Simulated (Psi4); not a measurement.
# BLYP/6-31G(d) (spherical functions) run of SF6 (sulfur hexafluoride)

Aim: the vertical ionisation energy of SF6 (sulfur hexafluoride) at BLYP/6-31G* (spherical functions), from 2 runs. 

The calculation is run with Psi4 1.11.

1 further run of the same task is left out (set aside as unsound or not needed). Runs told in other sessions of the task aren't counted.

**What is known from experiment.**

The fluorine K-edge absorption of SF₆ gas was measured by photoion yield, with the photon energy calibrated against the Kγ line of helium-like oxygen. The first resonance, a₁g, lies at 688.448 ± 0.06 eV [1]. Earlier measurements tabulated with it fall within about 0.6 eV on either side [1]. Further peaks follow at 692.082, 694.217 and 696.296 eV, each ± 0.06 eV [1], and a t₂g resonance at 699.446 eV [3]. The middle three are blends, so each maximum is better compared with a simulated band than with a single transition. The accompanying TDDFT spectrum was shifted to match the first resonance [3], and therefore does not test its absolute energy.

For F 1s ionisation, an earlier XPS value of 694.6 eV is quoted beside an edge energy about 2.4 eV higher from the calibrated work [1]. The XPS value is the closer to the usual figure of about 695 eV. If it holds, the 696.296 eV peak lies above the threshold.

Hard X-ray photoelectron spectra of the gas show states with two 1s holes and one electron promoted to an empty valence orbital. Relative to the neutral ground state, the fluorine peaks lie near 1478.5 and 1485.0 eV, and the sulphur peak near 5168.5 eV with a shoulder near 5171.0 eV, all ± 0.7 eV [4]. Relativity raises the sulphur energies appreciably, so a calculation must include it.

Potassium-ion energy loss in K + SF₆ collisions gives vertical electron affinities of −2.77 ± 0.14 and −6.33 ± 0.10 eV from fitted peaks [2]. The second is related to a dissociative attachment resonance near 5.4 eV that yields F⁻, a mismatch of 0.9 eV being considered acceptable [2].

A weak feature at lower energy loss gives 0.95 ± 0.11 eV, attributed to intact SF₆⁻ and found to agree with earlier adiabatic affinities [2]. Its reading as a vertical affinity is doubtful, because the S–F bonds lengthen markedly on attachment. An earlier adiabatic value of 0.32 ± 0.15 eV at 0 K, also quoted there [2], is far below the usual value of about 1.0 eV.

Sources

[1] "A new benchmark of soft X-ray transition energies of Ne, CO2, and SF6: paving a pathway towards ppm accuracy" (2022, doi:10.1140/epjd/s10053-022-00355-0)
[2] "SF6 Negative Ion Formation in Charge Transfer Experiments" (2024, doi:10.3390/molecules29174118)
[3] "A new benchmark of soft X-ray transition energies of Ne, CO$_2$, and SF$_6$: paving a pathway towards ppm accuracy" (2022, arXiv:2203.03725)
[4] "Cationic double K-hole pre-edge states of CS2 and SF6" (2017, doi:10.1038/s41598-017-13607-6)

This is context; the session makes no direct comparison.

**1. The molecule**

SF6: 7 atoms, total charge 0, spin state singlet. SMILES: `FS(F)(F)(F)(F)F`. The coordinates come from a PBE0-D4/def2-TZVP relaxation.

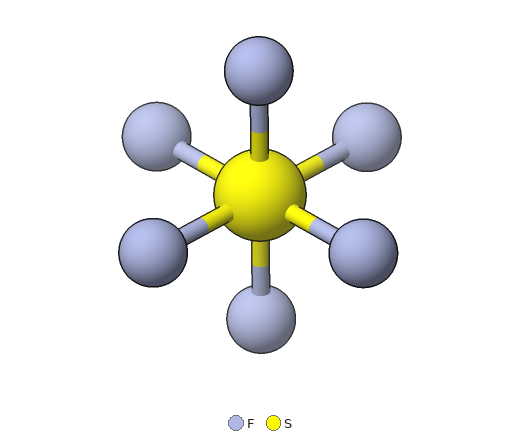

The structure, seen from a chosen angle (fluorine light blue, sulfur yellow).

**2. Energy and gradient at BLYP/6-31G(d) (spherical functions)**

The input, input.dat:

```
memory 2200 MB

molecule geom {
  F     -0.566040    -1.308390     0.646140
  S      0.000000     0.000000     0.000000
  F      1.164640     0.012530     1.045590
  F     -1.164600    -0.012550    -1.045640
  F      0.565990     1.308430    -0.646120
  F     -0.879260     0.858880     0.969040
  F      0.879260    -0.858900    -0.969010
  units angstrom
  symmetry c1
  no_reorient
  no_com
}

set {
  reference            rks
  puream               true
  e_convergence        1e-09
  d_convergence        1e-08
  scf_type             pk
  dft_radial_points    99
  dft_spherical_points 590
}

e, wfn = gradient('blyp/6-31G*', return_wfn=True)
oeprop(wfn, 'MAYER_INDICES', 'QUADRUPOLE', 'MULLIKEN_CHARGES', title='BLYP')
print_variables()
```

Launch:

```
$ psi4 -n 1 input.dat output.dat
```

output.dat:

```text
[...]
  Running in c1 symmetry.
[...]
  Nuclear repulsion =  565.564093798421709
[...]
  Multiplicity = 1
[...]
  Nalpha       = 35
  Nbeta        = 35
[...]
    Number of basis functions: 102
[...]
   @RKS iter   1:  -996.78815923840841    7.31203e-01   8.61110e-03 DIIS/ADIIS
[...]
   @RKS iter   9:  -997.02898398132277   -4.20641e-12   9.71478e-09 DIIS
[...]
    Orbital Energies [Eh]
    ---------------------
    Doubly Occupied:
       1A    -88.558842     2A    -24.351104     3A    -24.351061
       4A    -24.351052     5A    -24.351049     6A    -24.350970
       7A    -24.350963     8A     -8.046390     9A     -6.079150
      10A     -6.079150    11A     -6.079150    12A     -1.288780
      13A     -1.163977    14A     -1.163970    15A     -1.163970
      16A     -1.111622    17A     -1.111618    18A     -0.725061
      19A     -0.587096    20A     -0.587092    21A     -0.587090
      22A     -0.474270    23A     -0.474269    24A     -0.474266
      25A     -0.457464    26A     -0.457461    27A     -0.393638
      28A     -0.393637    29A     -0.393634    30A     -0.384708
      31A     -0.384706    32A     -0.384702    33A     -0.345314
      34A     -0.345313    35A     -0.345311
[...]
  @RKS Final Energy:  -997.02898398132277
   => Energetics <=
    Nuclear Repulsion Energy =            565.5640937984217089
    One-Electron Energy =               -2509.4210589469921615
    Two-Electron Energy =                1035.5176574981505837
    DFT Exchange-Correlation Energy =     -88.6896763309029126
    Empirical Dispersion Energy =           0.0000000000000000
    VV10 Nonlocal Energy =                  0.0000000000000000
    Total Energy =                       -997.0289839813227672
[...]
  -Total Gradient:
     Atom            X                  Y                   Z
    ------   -----------------  -----------------  -----------------
       1        0.017382894123     0.040246502457    -0.019837811528
       2        0.000003333178    -0.000004677606     0.000000355691
       3       -0.035838234257    -0.000375741184    -0.032166645886
       4        0.035841768187     0.000371841693     0.032158927167
       5       -0.017386650252    -0.040237212367     0.019837695603
       6        0.027031961601    -0.026367552570    -0.029809820073
       7       -0.027035076768     0.026366886914     0.029817361773
[...]
 Multipole Moments:
 ------------------------------------------------------------------------------------
     Multipole            Electronic (a.u.)      Nuclear  (a.u.)        Total (a.u.)
 ------------------------------------------------------------------------------------
 L = 1.  Multiply by 2.5417464519 to convert [e a0] to [Debye]
 Dipole X            :          0.0001809           -0.0001701            0.0000109
 Dipole Y            :         -0.0000089            0.0000000           -0.0000089
 Dipole Z            :          0.0000007            0.0000000            0.0000007
 Magnitude           :                                                    0.0000140
 L = 2.  Multiply by 1.3450342976 to convert [e a0^2] to [Debye ang]
 Quadrupole XX       :       -188.3843111          157.4718021          -30.9125091
 Quadrupole XY       :          0.0002840           -0.0002315            0.0000526
[...]
  Mulliken Charges: (a.u.)
   Center  Symbol    Alpha    Beta     Spin     Total
       1     F     4.63090  4.63090  0.00000 -0.26179
       2     S     7.21461  7.21461  0.00000  1.57077
       3     F     4.63090  4.63090  0.00000 -0.26180
       4     F     4.63090  4.63090  0.00000 -0.26180
       5     F     4.63090  4.63090  0.00000 -0.26180
       6     F     4.63090  4.63090  0.00000 -0.26180
       7     F     4.63090  4.63090  0.00000 -0.26179
   Total alpha = 35.00000, Total beta = 35.00000, Total charge =  0.00000
  Mayer Bond Indices:
[...]
```

Run time: 30 s. Hardware: 1 thread of AMD EPYC 7R43 (Zen 3), shared host; peak memory 0.91 GiB.

**3. The doublet cation at the same level**

The input, input.in:

```
memory 2200 MB

molecule {
  1 2
  F     -1.06966058    -2.47249876     1.22102764
  S      0.00000000     0.00000000     0.00000000
  F      2.20085063     0.02367827     1.97587874
  F     -2.20077504    -0.02371606    -1.97597322
  F      1.06956609     2.47257435    -1.22098984
  F     -1.66156059     1.62304797     1.83122020
  F      1.66156059    -1.62308577    -1.83116351
  units bohr
  symmetry c1
}

set globals {
  basis                6-31G*
  reference            uks
  puream               true
  e_convergence        1e-09
  d_convergence        1e-08
  scf_type             pk
  dft_radial_points    99
  dft_spherical_points 590
  maxiter              100
}

result, w = gradient('blyp', return_wfn=True)
oeprop(w, 'WIBERG_LOWDIN_INDICES', 'MAYER_INDICES', 'LOWDIN_CHARGES', title='BLYP')
```

Launch:

```
$ psi4 -i input.in -o input.out -n 1
```

input.out:

```text
[...]
  Running in c1 symmetry.
[...]
  Nuclear repulsion =  565.564094729426301
[...]
  Multiplicity = 2
[...]
  Nalpha       = 35
  Nbeta        = 34
[...]
    Number of basis functions: 102
[...]
   @UKS iter   1:  -996.34664610272489    1.17272e+00   7.31562e-03 ADIIS/DIIS
[...]
   @UKS iter  47:  -996.54459231253577    1.13687e-13   8.57825e-09 DIIS
[...]
   @S^2 Observed:                7.508720066E-01
[...]
    Orbital Energies [Eh]
    ---------------------
    Alpha Occupied:
       1A    -88.839612     2A    -24.657516     3A    -24.657469
       4A    -24.657465     5A    -24.657465     6A    -24.657381
       7A    -24.657378     8A     -8.329149     9A     -6.361744
      10A     -6.361743    11A     -6.361672    12A     -1.581637
      13A     -1.458267    14A     -1.458265    15A     -1.458015
      16A     -1.406358    17A     -1.406357    18A     -1.007342
      19A     -0.870717    20A     -0.870714    21A     -0.868965
      22A     -0.767787    23A     -0.767786    24A     -0.756953
      25A     -0.740860    26A     -0.740859    27A     -0.688578
      28A     -0.688577    29A     -0.685275    30A     -0.676572
      31A     -0.670855    32A     -0.670853    33A     -0.648001
      34A     -0.635120    35A     -0.635120
[...]
  @UKS Final Energy:  -996.54459231253577
   => Energetics <=
    Nuclear Repulsion Energy =            565.5640947294263015
    One-Electron Energy =               -2489.3014244870505536
    Two-Electron Energy =                1015.3435274586147443
    DFT Exchange-Correlation Energy =     -88.1507900135263469
    Empirical Dispersion Energy =           0.0000000000000000
    VV10 Nonlocal Energy =                  0.0000000000000000
    Total Energy =                       -996.5445923125357695
  UHF NO Occupations:
  HONO-2 :   33  A 1.9999046
  HONO-1 :   34  A 1.9999045
[...]
 Multipole Moments:
 ------------------------------------------------------------------------------------
     Multipole            Electronic (a.u.)      Nuclear  (a.u.)        Total (a.u.)
 ------------------------------------------------------------------------------------
 L = 1.  Multiply by 2.5417464519 to convert [e a0] to [Debye]
 Dipole X            :          0.0000033            0.0000021            0.0000054
 Dipole Y            :         -0.0000009           -0.0000000           -0.0000009
 Dipole Z            :          0.0000006           -0.0000000            0.0000006
 Magnitude           :                                                    0.0000055
[...]
  -Total Gradient:
     Atom            X                  Y                   Z
    ------   -----------------  -----------------  -----------------
       1        0.016890302420     0.039108881680    -0.019180555390
       2        0.000001928874    -0.000004255462     0.000000321639
       3       -0.034856203490    -0.000383666115    -0.031167402331
       4        0.034857909699     0.000379648121     0.031162003756
       5       -0.016891970696    -0.039101523949     0.019179352668
       6        0.026271415906    -0.025649469919    -0.028878059228
       7       -0.026273386148     0.025650438253     0.028884400491
[...]
```

Run time: 2 min. Hardware: 1 thread of AMD EPYC 7R43 (Zen 3), shared host; peak memory 0.91 GiB.

**4. Outcome**

At BLYP/6-31G* (spherical functions):

| quantity | value |
| --- | --- |
| singlet SF6: total energy | -997.02898 Eh |
| singlet SF6: dipole moment | 0.00 D |
| singlet SF6: HOMO energy | -9.40 eV |
| singlet SF6: LUMO energy | -1.96 eV |
| singlet SF6: HOMO–LUMO gap | 7.43 eV |
| singlet SF6: largest force on an atom | 2.476 eV/Å |
| doublet cation: total energy | -996.54459 Eh |
| doublet cation: HOMO energy (highest over α and β) | -17.02 eV |
| doublet cation: LUMO energy (lowest over α and β) | -16.97 eV |
| doublet cation: ⟨S²⟩ | 0.751 |
| doublet cation: largest force on an atom | 2.405 eV/Å |
| vertical ionisation energy (to the doublet cation) | 13.181 eV |

**Reading.** Removing an electron at fixed nuclei costs 13.18 eV (304 kcal/mol). The largest force (singlet SF6) is 2.48 eV/Å: the shape isn't a stationary point for this species at this level. The negative HOMO energy of the first species, 9.40 eV, lies 3.78 eV below that difference.
